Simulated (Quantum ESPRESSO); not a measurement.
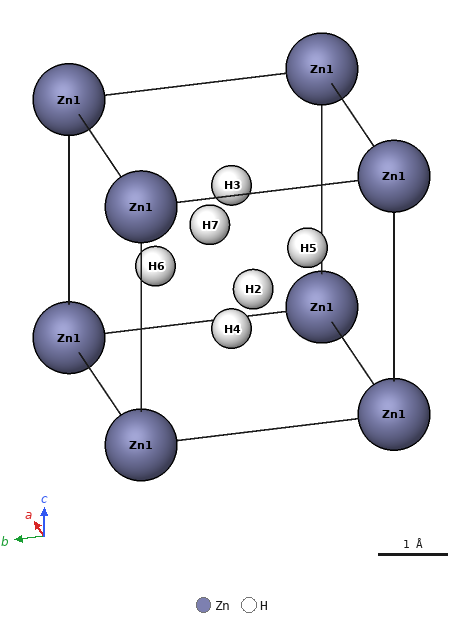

**Figure 1.** The input geometry (ball-and-stick view of the cell of the calculation, seen at an oblique angle; atoms are numbered from 1 in the order of the input). An atom can appear more than once, as a periodic image.

Projected density-of-states run, with input and output: ZnH$_{6}$ (part 1 of 2)

- system: ZnH$_{6}$ (Pm-3m, 7 atoms in the cell)
- method: Kohn-Sham DFT of a periodic cell, OLYP with D3, SSSP 1.3 efficiency PBE, no spin polarisation (Quantum ESPRESSO 7.5)

The structure was made by swapping elements on the sites of another compound; it need not be a known phase.

The input:
```
&CONTROL
  calculation = 'scf'
  prefix = 'pwscf'
  outdir = './tmp'
  pseudo_dir = './pseudo'
  tprnfor = .true.
  tstress = .true.
  disk_io = 'low'
/
&SYSTEM
  ibrav = 0
  nat = 7
  ntyp = 2
  ecutwfc = 60
  ecutrho = 480
  nbnd = 20
  input_dft = 'olyp'
  occupations = 'smearing'
  smearing = 'mp'
  degauss = 0.00999582
  vdw_corr = 'grimme-d3'
  dftd3_version = 3
/
&ELECTRONS
  conv_thr = 1.4d-09
  electron_maxstep = 120
  mixing_beta = 0.5
/
ATOMIC_SPECIES
Zn    65.3800 Zn_pbe_v1.uspp.F.UPF
H      1.0080 H.pbe-rrkjus_psl.1.0.0.UPF
CELL_PARAMETERS angstrom
   3.8610728000    0.0000000000    0.0000000000
   0.0000000000    3.8610728000    0.0000000000
   0.0000000000    0.0000000000    3.8610728000
ATOMIC_POSITIONS crystal
Zn     0.0000000000    0.0000000000    0.0000000000
H      0.1994443700    0.5000000000    0.5000000000
H      0.5000000000    0.5000000000    0.8005556300
H      0.5000000000    0.5000000000    0.1994443700
H      0.5000000000    0.1994443700    0.5000000000
H      0.5000000000    0.8005556300    0.5000000000
H      0.8005556300    0.5000000000    0.5000000000
K_POINTS automatic
7 7 7 0 0 0
```

File nscf.in:
```
&CONTROL
  calculation = 'nscf'
  prefix = 'pwscf'
  outdir = './tmp'
  pseudo_dir = './pseudo'
  disk_io = 'low'
/
&SYSTEM
  ibrav = 0
  nat = 7
  ntyp = 2
  ecutwfc = 60
  ecutrho = 480
  nbnd = 20
  input_dft = 'olyp'
  occupations = 'tetrahedra_opt'
  vdw_corr = 'grimme-d3'
  dftd3_version = 3
/
&ELECTRONS
  conv_thr = 1d-08
  electron_maxstep = 120
  mixing_beta = 0.5
/
ATOMIC_SPECIES
Zn    65.3800 Zn_pbe_v1.uspp.F.UPF
H      1.0080 H.pbe-rrkjus_psl.1.0.0.UPF
CELL_PARAMETERS angstrom
   3.8610728000    0.0000000000    0.0000000000
   0.0000000000    3.8610728000    0.0000000000
   0.0000000000    0.0000000000    3.8610728000
ATOMIC_POSITIONS crystal
Zn     0.0000000000    0.0000000000    0.0000000000
H      0.1994443700    0.5000000000    0.5000000000
H      0.5000000000    0.5000000000    0.8005556300
H      0.5000000000    0.5000000000    0.1994443700
H      0.5000000000    0.1994443700    0.5000000000
H      0.5000000000    0.8005556300    0.5000000000
H      0.8005556300    0.5000000000    0.5000000000
K_POINTS automatic
11 11 11 0 0 0
```

File projwfc.in:
```
&PROJWFC
  prefix = 'pwscf'
  outdir = './tmp'
  filpdos = 'p'
  Emin = -12
  Emax = 13
  DeltaE = 0.05
/
```

Machine: 1 thread of AMD EPYC (Zen 3), 16 GiB of memory available, shared host.

Launched with:
```bash
OMP_NUM_THREADS=1 pw.x -in pw.in > pw.out
OMP_NUM_THREADS=1 pw.x -in nscf.in > nscf.out
OMP_NUM_THREADS=1 projwfc.x -in projwfc.in > projwfc.out
```

Log:
```
This program is part of the open-source Quantum ESPRESSO suite
     for quantum simulation of materials; please cite
         "P. Giannozzi et al., J. Phys.:Condens. Matter 21 395502 (2009);
         "P. Giannozzi et al., J. Phys.:Condens. Matter 29 465901 (2017);
         "P. Giannozzi et al., J. Chem. Phys. 152 154105 (2020);
          URL
     in publications or presentations arising from this work. More details at

     Message from routine set_dft_from_name:
     OPTX untested! please test
     Message from routine set_dft_from_name:
     OPTX untested! please test

     IMPORTANT: XC functional enforced from input :
     Exchange-correlation= OLYP
                           (   0   3   6   3   0   0   0)
     Any further DFT definition will be discarded
     Please, verify this is what you really want

     Message from routine setup:
     using ibrav=0 with symmetry is DISCOURAGED, use correct ibrav instead

     G-vector sticks info
     --------------------
     sticks:   dense  smooth     PW     G-vecs:    dense   smooth      PW
     Sum        2025    1005    293                68891    24303    3887

     Using Slab Decomposition

     bravais-lattice index     =            0
     lattice parameter (alat)  =       7.2964  a.u.
     unit-cell volume          =     388.4370 (a.u.)^3
     number of atoms/cell      =            7
     number of atomic types    =            2
     number of electrons       =        26.00
     number of Kohn-Sham states=           20
     kinetic-energy cutoff     =      60.0000  Ry
     charge density cutoff     =     480.0000  Ry
     scf convergence threshold =      1.4E-09
     mixing beta               =       0.5000
     number of iterations used =            8  plain     mixing
     Exchange-correlation= OLYP
                           (   0   3   6   3   0   0   0)

     celldm(1)=   7.296370  celldm(2)=   0.000000  celldm(3)=   0.000000
     celldm(4)=   0.000000  celldm(5)=   0.000000  celldm(6)=   0.000000

     crystal axes: (cart. coord. in units of alat)
               a(1) = (   1.000000   0.000000   0.000000 )
               a(2) = (   0.000000   1.000000   0.000000 )
               a(3) = (   0.000000   0.000000   1.000000 )

     reciprocal axes: (cart. coord. in units 2 pi/alat)
               b(1) = (  1.000000  0.000000  0.000000 )
               b(2) = (  0.000000  1.000000  0.000000 )
               b(3) = (  0.000000  0.000000  1.000000 )

     PseudoPot. # 1 for Zn read from file:
     Zn_pbe_v1.uspp.F.UPF
     Pseudo is Ultrasoft, Zval = 20.0
     Generated by new atomic code, or converted to UPF format
     Using radial grid of  943 points,  6 beta functions with:
                l(1) =   0
                l(2) =   0
                l(3) =   1
                l(4) =   1
                l(5) =   2
                l(6) =   2
     Q(r) pseudized with  8 coefficients,  rinner =    1.100   1.100   1.100
                                                       1.100   1.100

     PseudoPot. # 2 for H  read from file:
     H.pbe-rrkjus_psl.1.0.0.UPF
     Pseudo is Ultrasoft, Zval =  1.0
     Generated using "atomic" code by A. Dal Corso  v.5.1
     Using radial grid of  929 points,  2 beta functions with:
                l(1) =   0
                l(2) =   0
     Q(r) pseudized with 0 coefficients

     atomic species   valence    mass     pseudopotential
     Zn               20.00    65.38000     Zn( 1.00)
     H                 1.00     1.00800     H ( 1.00)

     48 Sym. Ops., with inversion, found

   Cartesian axes

     site n.     atom                  positions (alat units)
         1        Zn     tau(   1) = (   0.0000000   0.0000000   0.0000000  )
         2        H      tau(   2) = (   0.1994444   0.5000000   0.5000000  )
         3        H      tau(   3) = (   0.5000000   0.5000000   0.8005556  )
         4        H      tau(   4) = (   0.5000000   0.5000000   0.1994444  )
         5        H      tau(   5) = (   0.5000000   0.1994444   0.5000000  )
         6        H      tau(   6) = (   0.5000000   0.8005556   0.5000000  )
         7        H      tau(   7) = (   0.8005556   0.5000000   0.5000000  )

     --------------------------------------------
     DFT-D3 Dispersion Correction (3-body terms):
     --------------------------------------------
       Reference C6 values for interpolation:

         atom   Coordination number   C6
         H          0.912             6.05
         H          0.000            15.18
         Zn         0.000           681.04
         Zn         1.942           306.91

       Values used:

         atom   Coordination number  R0_AB[au]  C6      C8
         Zn         0.241            3.053    681.04  53103.22
         H          0.024            2.062     14.72    177.93
         H          0.024            2.062     14.72    177.93
         H          0.024            2.062     14.72    177.93
         H          0.024            2.062     14.72    177.93
         H          0.024            2.062     14.72    177.93
         H          0.024            2.062     14.72    177.93

         Molecular C6 ( Ry / a.u.^6 ) =      2376.06

     number of k points=    20  Methfessel-Paxton smearing, width (Ry)=  0.0100
                       cart. coord. in units 2pi/alat
        k(    1) = (   0.0000000   0.0000000   0.0000000), wk =   0.0058309
        k(    2) = (   0.0000000   0.0000000   0.1428571), wk =   0.0349854
        k(    3) = (   0.0000000   0.0000000   0.2857143), wk =   0.0349854
        k(    4) = (   0.0000000   0.0000000   0.4285714), wk =   0.0349854
        k(    5) = (   0.0000000   0.1428571   0.1428571), wk =   0.0699708
        k(    6) = (   0.0000000   0.1428571   0.2857143), wk =   0.1399417
        k(    7) = (   0.0000000   0.1428571   0.4285714), wk =   0.1399417
        k(    8) = (   0.0000000   0.2857143   0.2857143), wk =   0.0699708
        k(    9) = (   0.0000000   0.2857143   0.4285714), wk =   0.1399417
        k(   10) = (   0.0000000   0.4285714   0.4285714), wk =   0.0699708
        k(   11) = (   0.1428571   0.1428571   0.1428571), wk =   0.0466472
        k(   12) = (   0.1428571   0.1428571   0.2857143), wk =   0.1399417
        k(   13) = (   0.1428571   0.1428571   0.4285714), wk =   0.1399417
        k(   14) = (   0.1428571   0.2857143   0.2857143), wk =   0.1399417
        k(   15) = (   0.1428571   0.2857143   0.4285714), wk =   0.2798834
        k(   16) = (   0.1428571   0.4285714   0.4285714), wk =   0.1399417
        k(   17) = (   0.2857143   0.2857143   0.2857143), wk =   0.0466472
        k(   18) = (   0.2857143   0.2857143   0.4285714), wk =   0.1399417
        k(   19) = (   0.2857143   0.4285714   0.4285714), wk =   0.1399417
        k(   20) = (   0.4285714   0.4285714   0.4285714), wk =   0.0466472

     Dense  grid:    68891 G-vectors     FFT dimensions: (  54,  54,  54)

     Smooth grid:    24303 G-vectors     FFT dimensions: (  36,  36,  36)

     Initial potential from superposition of free atoms

     starting charge      25.9998, renormalised to      26.0000
     Starting wfcs are   19 randomized atomic wfcs +    1 random wfcs

     Self-consistent Calculation

     iteration #  1     ecut=    60.00 Ry     beta= 0.50
     Davidson diagonalization with overlap
     ethr =  1.00E-02,  avg # of iterations =  5.0

     Threshold (ethr) on eigenvalues was too large:
     Diagonalizing with lowered threshold

     Davidson diagonalization with overlap
     ethr =  6.78E-04,  avg # of iterations =  1.1

     total energy              =    -468.80284146 Ry
     estimated scf accuracy    <       0.17516073 Ry

     iteration #  2     ecut=    60.00 Ry     beta= 0.50
     Davidson diagonalization with overlap
     ethr =  6.74E-04,  avg # of iterations =  2.4

     total energy              =    -468.83929089 Ry
     estimated scf accuracy    <       0.01913087 Ry

     iteration #  3     ecut=    60.00 Ry     beta= 0.50
     Davidson diagonalization with overlap
     ethr =  7.36E-05,  avg # of iterations =  2.5

     total energy              =    -468.84444703 Ry
     estimated scf accuracy    <       0.00287981 Ry

     iteration #  4     ecut=    60.00 Ry     beta= 0.50
     Davidson diagonalization with overlap
     ethr =  1.11E-05,  avg # of iterations =  2.0

     total energy              =    -468.84493937 Ry
     estimated scf accuracy    <       0.00014993 Ry

     iteration #  5     ecut=    60.00 Ry     beta= 0.50
     Davidson diagonalization with overlap
     ethr =  5.77E-07,  avg # of iterations =  2.2

     total energy              =    -468.84494952 Ry
     estimated scf accuracy    <       0.00001792 Ry

     iteration #  6     ecut=    60.00 Ry     beta= 0.50
     Davidson diagonalization with overlap
     ethr =  6.89E-08,  avg # of iterations =  2.0

     total energy              =    -468.84495533 Ry
     estimated scf accuracy    <       0.00000895 Ry

     iteration #  7     ecut=    60.00 Ry     beta= 0.50
     Davidson diagonalization with overlap
     ethr =  3.44E-08,  avg # of iterations =  2.0

     total energy              =    -468.84495547 Ry
     estimated scf accuracy    <       0.00000094 Ry

     iteration #  8     ecut=    60.00 Ry     beta= 0.50
     Davidson diagonalization with overlap
     ethr =  3.61E-09,  avg # of iterations =  2.5
```

Run time: the Quantum ESPRESSO run behind this (7 atoms in its input) took 40 s of wall time on one thread of AMD EPYC 7R13 (Zen 3). The machine was shared with other jobs, which can slow a run.
